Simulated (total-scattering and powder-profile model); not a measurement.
# MgO₂ on a powder diffractometer, simulated

MgO₂ in the cubic space group Pa3̄, a = 4.829 Å (computed by DFT). The scan is simulated, not measured: kinematic lines for Cu Kα₁ radiation, an instrument's peak width, crystallites of 40 nm and a microstrain of 0.02 %, a background and counting noise; each point is the mean of ten steps.

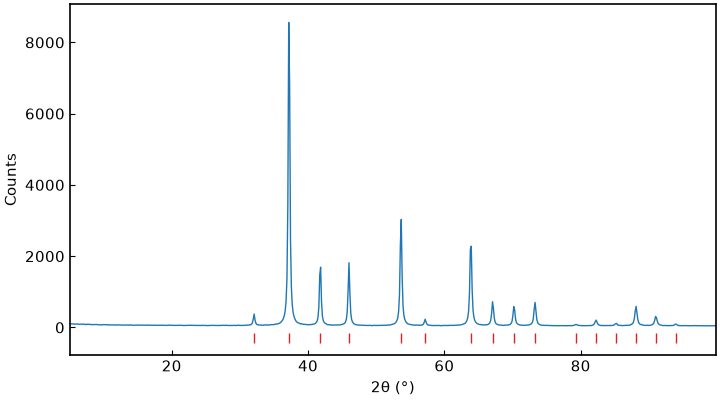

The ticks mark the lines that reach 0.4 % of the strongest; all 11 that reach 3 % of the strongest form maxima of their own. The highest peak, at 37.21°, is (200) with d = 2.414 Å.
